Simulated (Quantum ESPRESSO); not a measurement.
**Core-hole calculation of the Si L₃ edge in SiO2 (Quartz, P3_121)**

Aim: the near-edge shape at the Si L₃ edge of SiO2 (Quartz, P3_121), and what the core hole does to it.

Main program and level: Quantum ESPRESSO 7.5; X-ray absorption near-edge structure, plane-wave PAW PBE, one-electron final states by a Lanczos continued fraction.

## (1) The structure

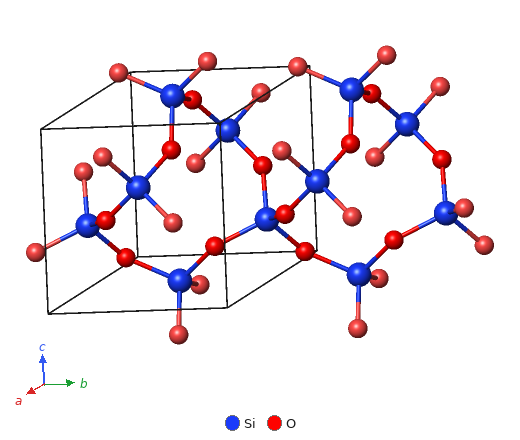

The starting structure, seen slightly off an axis (silicon blue, oxygen red). 1×2×1 cells are drawn. Some periodic images of atoms are drawn too.

As a file:

```cif
data_structure
_symmetry_space_group_name_H-M 'P 1'
_symmetry_Int_Tables_number 1
_cell_length_a 4.9158
_cell_length_b 4.9158
_cell_length_c 5.4091
_cell_angle_alpha 90.000
_cell_angle_beta 90.000
_cell_angle_gamma 120.000
_cell_volume 113.20
loop_
_atom_site_label
_atom_site_type_symbol
_atom_site_fract_x
_atom_site_fract_y
_atom_site_fract_z
_atom_site_occupancy
Si1 Si 0.46970 0.46970 0.00000 1
Si2 Si 0.00000 0.53030 0.66667 1
Si3 Si 0.53030 0.00000 0.33333 1
O4 O 0.85380 0.26800 0.45233 1
O5 O 0.73200 0.58580 0.78567 1
O6 O 0.41420 0.14620 0.11900 1
O7 O 0.26800 0.85380 0.54767 1
O8 O 0.58580 0.73200 0.21433 1
O9 O 0.14620 0.41420 0.88100 1
```

## (2) Ground state of the crystal

A plain self-consistent run shows whether there is a gap, which decides the set-up of the core-hole run.

The PAW data sets are made with ld1.x, with reconstruction data.

scf.in reads:

```
&control
   calculation='scf', prefix='x', pseudo_dir='../pp', outdir='tmp', tprnfor=.true.
/
&system
   ibrav=0, nat=9, ntyp=3, nbnd=29
   ecutwfc=47, ecutrho=360
   occupations='smearing', smearing='mv', degauss=0.015
/
&electrons
   conv_thr=9.0e-08, electron_maxstep=120
   mixing_beta=0.5
/
ATOMIC_SPECIES
Sia 1.0 Si.pbe-n-kjpaw.UPF
Si 1.0 Si.pbe-n-kjpaw.UPF
O 1.0 O.pbe-n-kjpaw.UPF
CELL_PARAMETERS angstrom
  4.91580000 0.00000000 0.00000000
  -2.45790000 4.25720768 0.00000000
  0.00000000 0.00000000 5.40910000
ATOMIC_POSITIONS crystal
Sia  0.46970000 0.46970000 0.00000000
Si   0.00000000 0.53030000 0.66666667
Si   0.53030000 0.00000000 0.33333333
O    0.85380000 0.26800000 0.45233333
O    0.73200000 0.58580000 0.78566667
O    0.41420000 0.14620000 0.11900000
O    0.26800000 0.85380000 0.54766667
O    0.58580000 0.73200000 0.21433333
O    0.14620000 0.41420000 0.88100000
K_POINTS automatic
6 6 5 0 0 0
```

Launch:

```bash
$ OMP_NUM_THREADS=1 mpirun --oversubscribe --bind-to none -np 8 pw.x -nk 8 -in scf.in > scf.out
```

What it wrote:

```text
     [... banner and references ...]
using ibrav=0 with symmetry is DISCOURAGED, use correct ibrav instead

     G-vector sticks info
     --------------------

     Using Slab Decomposition

     bravais-lattice index     =            0
     lattice parameter (alat)  =       9.2895  a.u.
     unit-cell volume          =     763.9073 (a.u.)^3
     number of atoms/cell      =            9
     number of atomic types    =            3
     number of electrons       =        48.00
     number of Kohn-Sham states=           29
     kinetic-energy cutoff     =      47.0000  Ry
     charge density cutoff     =     360.0000  Ry
     scf convergence threshold =      9.0E-08
     mixing beta               =       0.5000
     number of iterations used =            8  plain     mixing
     Exchange-correlation= SLA  PW   PBX  PBC
                           (   1   4   3   4   0   0   0)

     celldm(1)=   9.289516  celldm(2)=   0.000000  celldm(3)=   0.000000
     celldm(4)=   0.000000  celldm(5)=   0.000000  celldm(6)=   0.000000

     crystal axes: (cart. coord. in units of alat)
               a(1) = (   1.000000   0.000000   0.000000 )
               a(2) = (  -0.500000   0.866025   0.000000 )
               a(3) = (   0.000000   0.000000   1.100350 )

     reciprocal axes: (cart. coord. in units 2 pi/alat)
               b(1) = (  1.000000  0.577350 -0.000000 )
               b(2) = (  0.000000  1.154701  0.000000 )
               b(3) = (  0.000000 -0.000000  0.908802 )

     PseudoPot. #1 for Si:     Pseudo is Projector augmented-wave + core cor, Zval =  4.0

     PseudoPot. #2 for Si:     Pseudo is Projector augmented-wave + core cor, Zval =  4.0

     ../pp/O.pbe-n-kjpaw.UPF
     Pseudo is Projector augmented-wave + core cor, Zval =  6.0
     Shape of augmentation charge: PSQ
     Using radial grid of 1095 points,  4 beta functions with:
                l(1) =   0
                l(2) =   0
                l(3) =   1
                l(4) =   1
     Q(r) pseudized with 0 coefficients

     atomic species   valence    mass     pseudopotential
     Sia               4.00     1.00000     Si( 1.00)
     Si                4.00     1.00000     Si( 1.00)
     O                 6.00     1.00000     O ( 1.00)

      2 Sym. Ops. (no inversion) found

   Cartesian axes

     site n.     atom                  positions (alat units)
         1        Sia    tau(   1) = (   0.2348500   0.4067721   0.0000000  )
         2        Si     tau(   2) = (  -0.2651500   0.4592533   0.7335666  )
         3        Si     tau(   3) = (   0.5303000   0.0000000   0.3667833  )
         4        O      tau(   4) = (   0.7198000   0.2320948   0.4977249  )
         5        O      tau(   5) = (   0.4391000   0.5073177   0.8645082  )
         6        O      tau(   6) = (   0.3411000   0.1266129   0.1309416  )
         7        O      tau(   7) = (  -0.1589000   0.7394125   0.6026250  )
         8        O      tau(   8) = (   0.2198000   0.6339306   0.2358417  )
         9        O      tau(   9) = (  -0.0609000   0.3587077   0.9694083  )

     number of k points=    55  Marzari-Vanderbilt smearing, width (Ry)=  0.0150
                       cart. coord. in units 2pi/alat
        k(    1) = (   0.0000000   0.0000000   0.0000000), wk =   0.0111111
        k(    2) = (   0.0000000   0.0000000   0.1817604), wk =   0.0222222
        k(    3) = (   0.0000000   0.0000000   0.3635207), wk =   0.0222222
        k(    4) = (   0.0000000   0.1924501   0.0000000), wk =   0.0444444
        k(    5) = (   0.0000000   0.1924501   0.1817604), wk =   0.0444444
[...]
k(   53) = (  -0.3333333   0.3849002   0.3635207), wk =   0.0444444
        k(   54) = (   0.3333333  -0.3849002   0.3635207), wk =   0.0444444
        k(   55) = (  -0.3333333  -0.3849002  -0.3635207), wk =   0.0444444

     Dense  grid:    88081 G-vectors     FFT dimensions: (  60,  60,  64)

     Smooth grid:    33231 G-vectors     FFT dimensions: (  45,  45,  45)

     Initial potential from superposition of free atoms

     starting charge      47.9983, renormalised to      48.0000
     Starting wfcs are   36 randomized atomic wfcs
     Checking if some PAW data can be deallocated...

     per-process dynamical memory:    93.0 Mb

     Self-consistent Calculation

     iteration #  1     ecut=    47.00 Ry     beta= 0.50
     Davidson diagonalization with overlap
     ethr =  1.00E-02,  avg # of iterations =  4.5

     total energy              =    -389.64643672 Ry
     estimated scf accuracy    <       2.89011220 Ry

     iteration #  2     ecut=    47.00 Ry     beta= 0.50
     Davidson diagonalization with overlap
     ethr =  6.02E-03,  avg # of iterations =  4.0

     total energy              =    -390.76072227 Ry
     estimated scf accuracy    <       0.06753454 Ry

     iteration #  3     ecut=    47.00 Ry     beta= 0.50
     Davidson diagonalization with overlap
     ethr =  1.41E-04,  avg # of iterations = 13.1

     total energy              =    -391.11150051 Ry
     estimated scf accuracy    <       0.43782570 Ry

     iteration #  4     ecut=    47.00 Ry     beta= 0.50
     Davidson diagonalization with overlap
     ethr =  1.41E-04,  avg # of iterations =  3.3

     total energy              =    -391.06183383 Ry
     estimated scf accuracy    <       0.11227934 Ry

     iteration #  5     ecut=    47.00 Ry     beta= 0.50
     Davidson diagonalization with overlap
     ethr =  1.41E-04,  avg # of iterations =  8.9

     total energy              =    -391.13512485 Ry
     estimated scf accuracy    <       0.19140362 Ry

[...]
c_bands:  1 eigenvalues not converged
[...]
total energy              =    -391.13873805 Ry
[...]
iteration # 21     ecut=    47.00 Ry     beta= 0.50
     Davidson diagonalization with overlap
     ethr =  8.28E-09,  avg # of iterations =  2.0

     total energy              =    -391.13873768 Ry
     estimated scf accuracy    <       0.00000208 Ry

     iteration # 22     ecut=    47.00 Ry     beta= 0.50
     Davidson diagonalization with overlap
     ethr =  4.33E-09,  avg # of iterations =  6.5

     total energy              =    -391.13873873 Ry
     estimated scf accuracy    <       0.00000205 Ry

     iteration # 23     ecut=    47.00 Ry     beta= 0.50
     Davidson diagonalization with overlap
     ethr =  4.26E-09,  avg # of iterations =  2.1

     End of self-consistent calculation

          k = 0.0000 0.0000 0.0000 (  4145 PWs)   bands (ev):

   -16.9305 -15.4034 -15.4034 -14.7633 -14.7236 -14.7236  -5.7369  -5.7369
    -2.9154  -2.8792  -2.7210  -2.7210  -0.4340  -0.4340  -0.1901   0.0578
     1.0194   1.0194   1.0481   1.5174   1.5174   1.8305   2.2005   2.2005
     8.5169  11.8305  11.8305  12.2876  12.2876

     [... bands of 54 further k-points ...]

     the Fermi energy is     6.5842 ev

!    total energy              =    -391.13873914 Ry
     total all-electron energy =     -2644.257675 Ry
     estimated scf accuracy    <       0.00000002 Ry
     smearing contrib. (-TS)   =      -0.00000000 Ry
     internal energy E=F+TS    =    -391.13873914 Ry

     The total energy is F=E-TS. E is the sum of the following terms:
     one-electron contribution =    -101.84995159 Ry
     hartree contribution      =      78.34880107 Ry
     xc contribution           =     -64.64828431 Ry
     ewald contribution        =    -138.83709458 Ry
     one-center paw contrib.   =    -164.15220973 Ry

     convergence has been achieved in  23 iterations

     Forces acting on atoms (cartesian axes, Ry/au):

     atom    1 type  1   force =     0.00022646    0.00039225    0.00000000
     atom    2 type  2   force =     0.00022703   -0.00038985    0.00001777
     atom    3 type  2   force =    -0.00045114    0.00000168   -0.00001777
     atom    4 type  3   force =     0.01378068   -0.00062236   -0.00701587
     atom    5 type  3   force =    -0.00635284    0.01223972   -0.00700925
     atom    6 type  3   force =    -0.00742701   -0.01162055   -0.00701590
     atom    7 type  3   force =    -0.00742932    0.01162324    0.00701587
     atom    8 type  3   force =     0.01377633    0.00061814    0.00700925
     atom    9 type  3   force =    -0.00635019   -0.01224225    0.00701590

     Total force =     0.037909     Total SCF correction =     0.000025

     XML data file, charge density, pseudopotentials, collected wavefunctions

=------------------------------------------------------------------------------=
   JOB DONE.
=------------------------------------------------------------------------------=
```

Elapsed: 68 s, on 8 MPI ranks of Arm Neoverse V1, shared host; peak memory 0.15 GiB; 9.1 min of CPU time.

Absorbing atoms carry a label of their own (element plus a letter or digit), as the spectrum program needs them as separate species.

The mesh shows a gap of 6.00 eV, so the hole is first treated in a charged cell, without the excited electron.

## (3) Spectrum without a core hole, Si atom 1

This cheap baseline ignores the attraction of the hole: it shows the absorber's empty states as they are in the ground state.

The absorber has 4 O at 1.61 Å (tetrahedral, site symmetry 2).

xspectra.in reads:

```
&input_xspectra
   calculation='xanes_dipole', edge='L3'
   prefix='x', outdir='tmp', xiabs=1, xe0=5.5169
   xonly_plot=.false., x_save_file='xanes.sav'
   xniter=3000, xcheck_conv=20, xerror=0.005
   xcoordcrys=.false., xepsilon(1)=1, xepsilon(2)=0, xepsilon(3)=0
/
&plot
   xnepoint=413, xemin=-10, xemax=45, terminator=.true., cut_occ_states=.true.
   xgamma=0.4
/
&pseudos
   filecore='../Si.wfc'
/
&cut_occ
   cut_desmooth=0.1, cut_stepl=0.05, cut_stepu=0.05, cut_ierror=1e-5
/
5 5 4 0 0 0
```

Launch:

```bash
$ OMP_NUM_THREADS=1 mpirun --oversubscribe --bind-to none -np 8 xspectra.x -nk 8 -in xspectra.in > xspectra.out
```

What it wrote:

```text
     [... banner and references ...]
Reading input_file

     calculation: xanes_dipole

     xepsilon  [cartesian coordinates]:   1.000000   0.000000   0.000000

     xonly_plot: FALSE
        => complete calculation: Lanczos + spectrum plot

     filecore (core-wavefunction file): ../Si.wfc

     main plot parameters:
        cut_occ_states: TRUE
        gamma_mode:  constant
        -> using xgamma [eV]:  0.40
        xemin [eV]: -10.00
        xemax [eV]:  45.00
        xnepoint:  413
        xe0 [eV]:   5.516900 (energy zero read in input file)

[...]
Results of STEP 1 successfully written in x_save_file
     x_save_file name:
     ->  xanes.sav
     x_save_file version:  2

     ... End STEP 1 ...

     ... Begin STEP 2 ...

     The spectrum is calculated using the following parameters:
        xe0 [eV]:    5.5169
        the occupied states are elimintate from the spectrum
        xemin [eV]: -10.00
        xemax [eV]:  45.00
        xnepoint:  413
        constant broadening parameter [eV]:    0.400
        Core level energy [eV]:  -99.20
         (from electron binding energy of neutral atoms in X-ray data booklet)

     Cross-section successfully written in xanes.dat

     ... End STEP 2 ...

                                END JOB XSpectra
```

It took 4.4 min on 8 MPI ranks; peak memory 0.12 GiB.

The Si L₃ spectrum, Si atom 1, no core hole (energy from the lowest empty level; intensity scaled to a mean of 1 over the first 20 eV; the points at xe0, where the cut of filled states can leave a spike, are interpolated; polarised curves are means over the symmetry-equivalent atoms):

```tsv
E (eV)	isotropic	ε ⊥ c	ε ∥ c
-2.0	0.03	0.03	0.03
-0.5	0.05	0.05	0.05
1.0	0.13	0.14	0.13
2.5	0.40	0.41	0.39
4.0	1.01	1.08	0.89
5.5	1.19	1.12	1.33
7.0	1.19	1.19	1.18
8.5	1.00	1.03	0.94
10.0	1.17	1.27	0.97
11.5	1.20	1.16	1.27
13.0	0.97	0.87	1.15
14.5	1.01	1.02	0.98
16.0	1.15	1.17	1.12
17.5	1.19	1.21	1.15
19.0	1.37	1.39	1.31
20.5	1.23	1.24	1.21
22.0	1.69	1.66	1.75
23.5	1.79	1.76	1.86
25.0	1.90	1.85	2.00
26.5	2.08	2.10	2.04
28.0	2.25	2.30	2.17
29.5	2.25	2.30	2.15
31.0	2.24	2.18	2.35
```

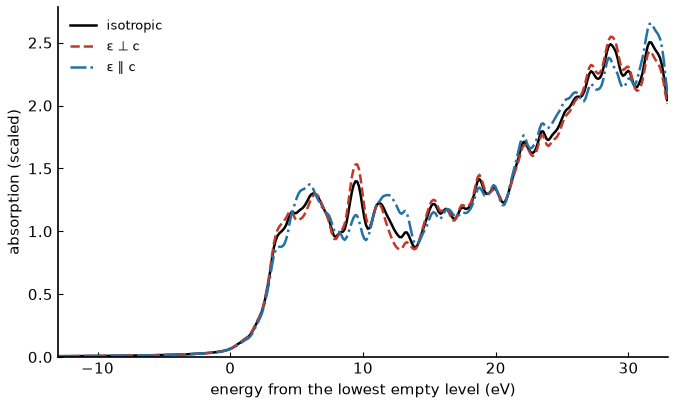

The Si L₃ edge, Si atom 1, no core hole: main maxima at 18.8, 22.1 and 23.4 eV.

Main maxima below 24 eV (height): 6.2 eV (1.30), 9.4 eV (1.40), 18.8 eV (1.42), 19.8 eV (1.34), 22.1 eV (1.71) and 23.4 eV (1.79). At an L edge the dipole rule allows s and d final states: the first features are the absorber's empty s states, and d weight takes over some eV higher.

## (4) Another broadening

The final state's lifetime shortens with energy, so measured features broaden above the edge; the saved Lanczos coefficients are redrawn with a width that grows.

xspectra_plot.in reads:

```
&input_xspectra
   calculation='xanes_dipole', edge='L3'
   prefix='x', outdir='tmp', xiabs=1, xe0=5.5169
   xonly_plot=.true., x_save_file='xanes.sav'
   xniter=3000, xcheck_conv=20, xerror=0.005
   xcoordcrys=.false., xepsilon(1)=1, xepsilon(2)=0, xepsilon(3)=0
/
&plot
   xnepoint=413, xemin=-10, xemax=45, terminator=.true., cut_occ_states=.true.
   gamma_mode='variable', gamma_energy(1)=4, gamma_energy(2)=25, gamma_value(1)=0.3, gamma_value(2)=2.5
/
&pseudos
   filecore='../Si.wfc'
/
&cut_occ
   cut_desmooth=0.1, cut_stepl=0.05, cut_stepu=0.05, cut_ierror=1e-5
/
5 5 4 0 0 0
```

Launch:

```bash
$ OMP_NUM_THREADS=1 xspectra.x -in xspectra_plot.in > xspectra_plot.out
```

What it wrote:

```text
     [... banner and references ...]
Reading input_file
     -------------------------------------------------------------------------

     calculation: xanes_dipole

     xonly_plot: TRUE
        => only the spectrum plot

     main plot parameters:
        cut_occ_states: TRUE
        gamma_mode:  variable
        -> first, constant up to point ( 4.00, 0.30) [eV]
        -> then, linear up to point (25.00, 2.50) [eV]
        -> finally, constant up to xemax
        xemin [eV]: -10.00
        xemax [eV]:  45.00
        xnepoint:  413
[...]
xemin [eV]: -10.00
        xemax [eV]:  45.00
        xnepoint:  413
        energy-dependent broadening parameter:
         -> first, constant up to point ( 4.00, 0.30) [eV]
         -> then, linear up to point (25.00, 2.50) [eV]
         -> finally, constant up to xemax
        Core level energy [eV]:  -99.20
         (from electron binding energy of neutral atoms in X-ray data booklet)

     Cross-section successfully written in xanes.dat

     -------------------------------------------------------------------------
                                END JOB XSpectra
     -------------------------------------------------------------------------
[key lines of the parts left out:]
Fermi level [eV]:   2.5170
```

Run time: 16 s. Hardware: 1 MPI rank; peak memory 0.05 GiB.

With a Lorentzian half width 0.3 eV up to 4 eV, rising linearly to 2.5 eV at 25 eV (counted from xe0, 3.0 eV below the zero used here), the maxima are 6.2 eV (1.20) and 9.4 eV (1.17).

## (5) Reference energy of the cell

The photon energy needs a difference of total energies, so the cell and mesh of the coming hole run are first run without a hole.

scf.in reads:

```
&control
   calculation='scf', prefix='x', pseudo_dir='../pp', outdir='tmp', tprnfor=.true.
/
&system
   ibrav=0, nat=9, ntyp=2, nbnd=28
   ecutwfc=47, ecutrho=360
   occupations='fixed'
/
&electrons
   conv_thr=9.0e-08, electron_maxstep=120
   mixing_beta=0.5
/
ATOMIC_SPECIES
Si 1.0 Si.pbe-n-kjpaw.UPF
O 1.0 O.pbe-n-kjpaw.UPF
CELL_PARAMETERS angstrom
  2.45790000 -4.25720768 0.00000000
  -2.45790000 -4.25720768 0.00000000
  0.00000000 0.00000000 -5.40910000
ATOMIC_POSITIONS crystal
Si   0.00000000 0.53030000 0.00000000
Si   0.46970000 0.00000000 0.33333333
Si   0.53030000 0.46970000 0.66666667
O    0.58580000 0.14620000 0.54766667
O    0.14620000 0.26800000 0.21433333
O    0.26800000 0.58580000 0.88100000
O    0.41420000 0.73200000 0.45233333
O    0.85380000 0.41420000 0.78566667
O    0.73200000 0.85380000 0.11900000
K_POINTS automatic
4 4 4 0 0 0
```

Launch:

```bash
$ OMP_NUM_THREADS=1 mpirun --oversubscribe --bind-to none -np 8 pw.x -nk 8 -in scf.in > scf.out
```

What it wrote:

```text
     [... banner and references ...]
[banner, memory and clock lines left out]
using ibrav=0 with symmetry is DISCOURAGED, use correct ibrav instead

     G-vector sticks info

     bravais-lattice index     =            0
     lattice parameter (alat)  =       9.2895  a.u.
     unit-cell volume          =     763.9073 (a.u.)^3
     number of atoms/cell      =            9
     number of atomic types    =            2
     number of electrons       =        48.00
[...]
Forces acting on atoms (cartesian axes, Ry/au):

     atom    1 type  1   force =     0.00023164    0.00040121    0.00000000
     atom    2 type  1   force =     0.00023164   -0.00040121    0.00000000
     atom    3 type  1   force =    -0.00046328    0.00000000   -0.00000000
[...]
atom    8 type  2   force =     0.01364298    0.00058926    0.00695962
     atom    9 type  2   force =    -0.00631118   -0.01210979    0.00695962

     Total force =     0.037552     Total SCF correction =     0.000150

     XML data file, charge density, pseudopotentials, collected wavefunctions
[key lines of the parts left out:]
!    total energy              =    -391.13874167 Ry
convergence has been achieved in  18 iterations
```

Run time: 30 s. Hardware: 8 MPI ranks; peak memory 0.13 GiB.

Reference energy: -35976.959 eV with the cores included.

[end of part 1 of 4]

[Banner, clock and machine lines of the logs are left out without a mark of their own.]

[Logs are printed without paths, hosts, clocks, repeated set-up lines and the standing remarks that a program may print on its own settings, such as how far it seeks lower states.]

[Hosts, paths, dates, database ids (printed as entryN), source tags and the programs' standing remarks are cut or masked in the printed files.]

[Lists of maxima count a maximum above −3 eV only where it reaches 4 % of the highest in the window and stands out from its surroundings by 2 % of it (1.5 % where it reaches 55 %); shoulders and weaker maxima are passed over, and of the rest the first, up to two pre-edge ones and the few strongest are named.]
